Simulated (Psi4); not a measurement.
# One shape, several levels: H2CO (formaldehyde)

Aim: a comparison of 5 runs (HF/STO-3G, B3LYP/6-31G*, DSD-PBEP86/def2-TZVPP, wB97X-V/def2-TZVPP) of H2CO (formaldehyde). 

The calculation is run with Psi4 1.11.

**What is known from experiment.**

Formaldehyde is a planar molecule in its electronic ground state, X̃ ¹A₁. The ground-state rotational constants from earlier work, based on microwave frequencies and combination differences, are A″ = 281970.572 ± 0.024 MHz, B″ = 38836.0455 ± 0.0013 MHz and C″ = 34002.2034 ± 0.0012 MHz, as quoted in [1]. A fit to the Doppler-limited ultraviolet 2₀¹4₀³ band of the vapour at 293 K and 50 Pa gives 281970.85 ± 0.27, 38836.53 ± 0.27 and 34002.67 ± 0.16 MHz [1]. The two sets differ by less than 0.5 MHz, though for C″ this is about three times the fit uncertainty; the earlier set is the more precise. All these constants include zero-point motion. Those of the equilibrium structure are higher, by roughly 1 % for A and less for B and C.

The near-ultraviolet absorption leads to the Ã ¹A₂ state, which is pyramidal at equilibrium. Laser absorption at 293 K places the origin of the 2₀¹4₀³ band at 30340.08 cm⁻¹ and that of the 2₀²4₀¹ band at 919120592 ± 48 MHz, where the uncertainty is that of the fit only and the absolute accuracy is about 600 MHz [1]. Both upper levels carry quanta of C=O stretching and out-of-plane bending, so neither origin is a vertical or a 0–0 excitation energy. The upper-state constants A′, B′ and C′ are 246402.8 ± 4.0, 33158.0 ± 1.9 and 30268.8 ± 2.3 MHz for the level 2¹4³, and 259111.6 ± 4.3, 32952.3 ± 3.3 and 29764.4 ± 3.9 MHz for 2²4¹ [1]. Data at the high-wavenumber end were excluded from the 2₀¹4₀³ fit because line positions there were strongly perturbed [1].

Dual-comb spectroscopy of the vapour, at a resolution of 50 GHz, identified individual rovibronic transitions at 873.8, 874.6 and 875.4 THz (each ± 0.1 THz) in the 4₀³ band, and at 884.5 ± 0.2, 885.3 ± 0.2 and 886.2 ± 0.1 THz in the 2₀¹4₀¹ band [2]. These are not band maxima.

Photoionization of the gas, made by pyrolysis of paraformaldehyde, gives an appearance energy of 10.88 ± 0.04 eV for H₂CO⁺, from a linear extrapolation at threshold [3]. The source finds it in excellent agreement with the literature ionization energy [3].

The vibrational frequencies come from molecules in cold solids. In an argon matrix at 11 K, formaldehyde from irradiated methanol ice has its C=O stretch at 1742.1 cm⁻¹ and its CH₂ scissoring mode at 1499.1 cm⁻¹ [5]. Formaldehyde ice at 15 K absorbs near 1727 cm⁻¹ and at 1499 and 1253 cm⁻¹ [4]; the last band is probably the CH₂ rock. Formaldehyde formed from OCS and hydrogen atoms on amorphous water ice at 10 K has bands at 1720 and 1500 cm⁻¹ [6]. The C=O stretch is thus 15 to 22 cm⁻¹ lower in the ices than in argon, presumably through stronger intermolecular interactions, while the scissoring mode hardly moves. For the C=O stretch, the argon value is the closest of these to the free molecule. Harmonic frequencies for both modes lie higher than the observed fundamentals, by roughly 30 cm⁻¹, because of anharmonicity.

Sources

[1] "Spectroscopy of formaldehyde in the 30140-30790cm^-1 range" (2008, arXiv:0804.0207)
[2] "Broadband near-ultraviolet dual comb spectroscopy" (2023, arXiv:2312.07038)
[3] "Experimental Characterization of the Isomer-Selective Generation of the Astrochemically Relevant Hydroxymethylene Radical Cation (HCOH•+/DCOH•+)" (2024, doi:10.1021/acs.jpclett.4c02374)
[4] "H-atom addition and abstraction reactions in mixed CO, H2CO and CH3OH ices: an extended view on complex organic molecule formation" (2016, arXiv:1606.01049)
[5] "VIZSLA -- Versatile Ice Zigzag Sublimation Setup for Laboratory Astrochemistry" (2021, arXiv:2107.00445)
[6] "Successive H-atom addition to solid OCS on compact amorphous solid water" (2021, arXiv:2109.02296)

This is context; the session makes no direct comparison.

### 1 The molecule

H2CO: 4 atoms, total charge 0, spin state singlet. SMILES: `C=O`. The C1–H3 distance was set to 1.441 Å, away from the relaxed value.

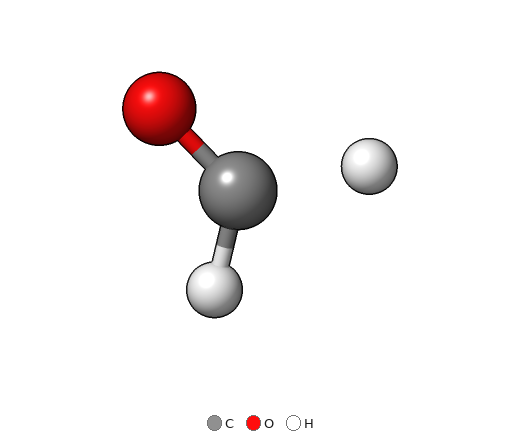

Viewed from a chosen angle; carbon grey, oxygen red, hydrogen white.

### 2 Energy and forces at HF/STO-3G (run 1)

Input file ch2o.in:

```
memory 1.6 GB

molecule {
  C
  O 1 r2
  H 1 r3 2 a3
  H 1 r4 2 a4 3 d4

  r2 = 1.195366
  r3 = 1.4413
  a3 = 122.02728
  r4 = 1.108774
  a4 = 122.0224
  d4 = -179.9963
  symmetry c1
  no_reorient
  no_com
}

set globals {
  basis         STO-3G
  puream        true
  e_convergence 1e-09
  d_convergence 1e-08
  scf_type      pk
}

result, w = gradient("scf", return_wfn=True)
oeprop(w, "QUADRUPOLE", "MAYER_INDICES", "MULLIKEN_CHARGES")
```

Run with:

```console
psi4 ch2o.in ch2o.out -n 1
```

ch2o.out:

```text
[...]
  Running in c1 symmetry.
[...]
  Nuclear repulsion =   30.492682790318529
[...]
  Multiplicity = 1
[...]
  Nalpha       = 8
  Nbeta        = 8
[...]
    Number of basis functions: 12
[...]
   @RHF iter   1:  -112.18477717079864   -1.35588e+00   3.36428e-02 DIIS/ADIIS
[...]
   @RHF iter  11:  -112.29720947246940   -5.68434e-14   2.28298e-09 DIIS
[...]
    Orbital Energies [Eh]
    ---------------------
    Doubly Occupied:
       1A    -20.320616     2A    -11.138502     3A     -1.355418
       4A     -0.770296     5A     -0.597093     6A     -0.535395
       7A     -0.457848     8A     -0.327258
[...]
  @RHF Final Energy:  -112.29720947246940
   => Energetics <=
    Nuclear Repulsion Energy =             30.4926827903185291
    One-Electron Energy =                -214.5749341034788245
    Two-Electron Energy =                  71.7850418406908943
    Total Energy =                       -112.2972094724694045
[...]
  -Total Gradient:
     Atom            X                  Y                   Z
    ------   -----------------  -----------------  -----------------
       1        0.000006881549    -0.103408902449     0.092848722852
       2       -0.000002663372    -0.006257051387    -0.029208312984
       3       -0.000001644511     0.116406855809    -0.070452836729
       4       -0.000002573666    -0.006740901973     0.006812426860
[...]
  Mulliken Charges: (a.u.)
   Center  Symbol    Alpha    Beta     Spin     Total
       1     C     2.93399  2.93399  0.00000  0.13203
       2     O     4.10052  4.10052  0.00000 -0.20105
       3     H     0.49764  0.49764  0.00000  0.00472
       4     H     0.46785  0.46785  0.00000  0.06430
   Total alpha =  8.00000, Total beta =  8.00000, Total charge =  0.00000
  Mayer Bond Indices:
[...]
```

Wall time 1.3 s (1 thread of AMD EPYC 9B14 (Zen 4), shared host); peak memory 0.18 GiB.

### 3 Energy and forces at B3LYP/6-31G(d) (spherical functions) (run 2)

Input file input.json:

```json
{
 "schema_name": "qcschema_input",
 "schema_version": 1,
 "molecule": {
  "schema_name": "qcschema_molecule",
  "schema_version": 2,
  "symbols": ["C", "O", "H", "H"],
  "geometry": [0.30198768, -0.32271987, 0.44005674, 1.61496939, 0.71020443, 1.96053038, -1.02952279, 1.05767971, -1.4938285, 0.03459144, -2.40085169, 0.43211989],
  "molecular_charge": 0,
  "molecular_multiplicity": 1,
  "fix_symmetry": "c1"
 },
 "driver": "gradient",
 "model": {
  "method": "b3lyp",
  "basis": "6-31G*"
 },
 "keywords": {
  "puream": true,
  "e_convergence": 1e-09,
  "d_convergence": 1e-08,
  "scf_type": "pk",
  "dft_radial_points": 99,
  "dft_spherical_points": 590
 }
}
```

Run with:

```console
psi4 --qcschema input.json -n 1 --memory 1600MB
```

stdout:

```text
[...]
  Running in c1 symmetry.
[...]
  Nuclear repulsion =   30.492683606738275
[...]
  Multiplicity = 1
[...]
  Nalpha       = 8
  Nbeta        = 8
[...]
    Number of basis functions: 32
[...]
   @RKS iter   1:  -114.34939026946572   -3.63619e-01   1.60906e-02 ADIIS/DIIS
[...]
   @RKS iter  11:  -114.46576459930372   -2.27374e-13   1.08010e-09 DIIS
[...]
    Orbital Energies [Eh]
    ---------------------
    Doubly Occupied:
       1A    -19.182390     2A    -10.309679     3A     -1.078765
       4A     -0.617346     5A     -0.478954     6A     -0.447195
       7A     -0.412565     8A     -0.270396
[...]
  @RKS Final Energy:  -114.46576459930372
   => Energetics <=
    Nuclear Repulsion Energy =             30.4926836067382752
    One-Electron Energy =                -215.8187708405687886
    Two-Electron Energy =                  82.6884558732833170
    DFT Exchange-Correlation Energy =     -11.8281332387565232
    Empirical Dispersion Energy =           0.0000000000000000
    VV10 Nonlocal Energy =                  0.0000000000000000
    Total Energy =                       -114.4657645993037249
[...]
  -Total Gradient:
     Atom            X                  Y                   Z
    ------   -----------------  -----------------  -----------------
       1        0.027288160096    -0.037789392284     0.041157465955
       2        0.004178076954    -0.000276127533     0.005417159879
       3       -0.035648783550     0.040449433156    -0.052337710291
       4        0.004182091638    -0.002383721753     0.005762468460
[...]
```

The result, in JSON:

```text
{
 "driver": "gradient",
 "model": {
  "method": "b3lyp",
  "basis": "6-31G*"
 },
 "success": true,
 "return_result": [0.027288160096035546, -0.03778939228358397, 0.041157465955051487, 0.004178076954460486, -0.0002761275333579838, 0.0054171598789520825, -0.03564878354974072, 0.04044943315556104, -0.052337710291371076, 0.004182091638254386, -0.0023837217532168, 0.005762468460140776],
 "properties": {
  "calcinfo_nbasis": 32,
  "calcinfo_nmo": 32,
  "calcinfo_nalpha": 8,
  "calcinfo_nbeta": 8,
  "calcinfo_natom": 4,
  "nuclear_repulsion_energy": 30.492683606738275,
  "return_energy": -114.46576459930372,
  "return_gradient": [0.027288160096035546, -0.03778939228358397, 0.041157465955051487, 0.004178076954460486, -0.0002761275333579838, 0.0054171598789520825, -0.03564878354974072, 0.04044943315556104, -0.052337710291371076, 0.004182091638254386, -0.0023837217532168, 0.005762468460140776],
  "scf_one_electron_energy": -215.8187708405688,
  "scf_two_electron_energy": 82.68845587328332,
  "scf_xc_energy": -11.828133238756523,
  "scf_dipole_moment": [-0.3667702019194552, -0.5128649031237689, -0.388496336433366],
  "scf_total_energy": -114.46576459930372,
  "scf_total_gradient": [0.027288160096035546, -0.03778939228358397, 0.041157465955051487, 0.004178076954460486, -0.0002761275333579838, 0.0054171598789520825, -0.03564878354974072, 0.04044943315556104, -0.052337710291371076, 0.004182091638254386, -0.0023837217532168, 0.005762468460140776],
  "scf_iterations": 11
 }
}
```

Wall time 4.8 s (1 thread of AMD EPYC 9B14 (Zen 4), shared host); peak memory 0.42 GiB.

Runs 3 to 4 aren't shown in full; the table further down has their settings and results.

### 4 The energy at wB97X-V/def2-TZVPP (run 5)

Input file ch2o.xyz:

```xyz
4
CH2O
C      0.159805    -0.170776     0.232868
O      0.854605     0.375824     1.037468
H     -0.544800     0.559700    -0.790500
H      0.018305    -1.270476     0.228668
```

Input file ch2o_ase.py:

```python
import numpy as np
from ase.calculators.psi4 import Psi4
from ase.io import read

mol = read('ch2o.xyz')
calc = Psi4(atoms=mol, method='wb97x-v', basis='def2-TZVPP', memory='1600MB', num_threads=1, charge=0, multiplicity=1, label='calc')
calc.psi4.set_options({'puream': True, 'e_convergence': 1e-09, 'd_convergence': 1e-08, 'scf_type': 'pk', 'dft_radial_points': 99, 'dft_spherical_points': 590})
mol.calc = calc

print(f'energy: {mol.get_potential_energy():.6f} eV')
```

Run with:

```console
python ch2o_ase.py
```

calc.dat:

```text
[...]
  Running in c1 symmetry.
[...]
  Nuclear repulsion =   30.492683577380063
[...]
  Multiplicity = 1
[...]
  Nalpha       = 8
  Nbeta        = 8
[...]
    Number of basis functions: 90
[...]
   @RKS iter   1:  -114.38409358083860   -6.26095e-01   5.45149e-03 ADIIS/DIIS
[...]
   @RKS iter  10:  -114.47634762304445   -1.55040e-11   7.11887e-09 DIIS
[...]
    Orbital Energies [Eh]
    ---------------------
    Doubly Occupied:
       1A    -19.245700     2A    -10.399362     3A     -1.209469
       4A     -0.740663     5A     -0.597322     6A     -0.564216
       7A     -0.525641     8A     -0.375173
[...]
  @RKS Final Energy:  -114.47634762304445
   => Energetics <=
    Nuclear Repulsion Energy =             30.4926835773800633
    One-Electron Energy =                -215.8051265178850997
    Two-Electron Energy =                  80.9859506744747080
    DFT Exchange-Correlation Energy =     -10.2163023802362556
    Empirical Dispersion Energy =           0.0000000000000000
    VV10 Nonlocal Energy =                  0.0664470232221450
    Total Energy =                       -114.4763476230444468
[...]
 Multipole Moments:
 ------------------------------------------------------------------------------------
     Multipole            Electronic (a.u.)      Nuclear  (a.u.)        Total (a.u.)
 ------------------------------------------------------------------------------------
 L = 1.  Multiply by 2.5417464519 to convert [e a0] to [Debye]
 Dipole X            :          1.0049951           -1.4325391           -0.4275440
 Dipole Y            :          0.3405905           -0.8678181           -0.5272275
 Dipole Z            :          1.2364053           -1.7006766           -0.4642713
 Magnitude           :                                                    0.8223811
[...]
```

On the terminal:

```text
energy: -3115.060086 eV
```

Wall time 32 s (1 thread of AMD EPYC 9B14 (Zen 4), shared host); peak memory 0.96 GiB.

### 5 The series

| run | level | integration grid | Cartesian functions | energy (Eh) | dipole moment (D) | HOMO energy (eV) | LUMO energy (eV) | wall time |
| --- | --- | --- | --- | --- | --- | --- | --- | --- |
| 1 | HF/STO-3G | – | no | -112.297209 | 1.47 | -8.91 | 7.91 | 1.3 s |
| 2 | B3LYP/6-31G* (spherical functions) | 99 radial × 590 angular | no | -114.465765 | 1.88 | -7.36 | -1.19 | 4.8 s |
| 3 | B3LYP/6-31G* (Cartesian functions) | 99 radial × 590 angular | yes | -114.468003 | 1.89 | -7.37 | -1.20 | 5.1 s |
| 4 | DSD-PBEP86/def2-TZVPP (density fitting for correlation) | 99 radial × 590 angular | no | -114.331884 | – | -10.20 | 1.30 | 7.5 s |
| 5 | wB97X-V/def2-TZVPP | 99 radial × 590 angular | no | -114.476348 | 2.09 | -10.21 | 1.14 | 32 s |

### 6 Outcome

```
            quantity          value
 run 5: total energy  -114.47635 Eh
run 5: dipole moment         2.09 D
  run 5: HOMO energy      -10.21 eV
  run 5: LUMO energy        1.14 eV
run 5: HOMO–LUMO gap       11.34 eV
```

In words: Over runs 1, 2, 3, 5 the dipole moment (its size) runs from 1.47 D (HF/STO-3G) to 2.09 D (wB97X-V/def2-TZVPP). The two ends differ in method and basis. The HOMO–LUMO gap runs from 6.17 eV (B3LYP/6-31G*) to 16.82 eV (HF/STO-3G). Totals of different functionals can't be ranked against each other. In run 1 the basis is minimal, so the values are rough. All runs together took 50 s, the longest 32 s.
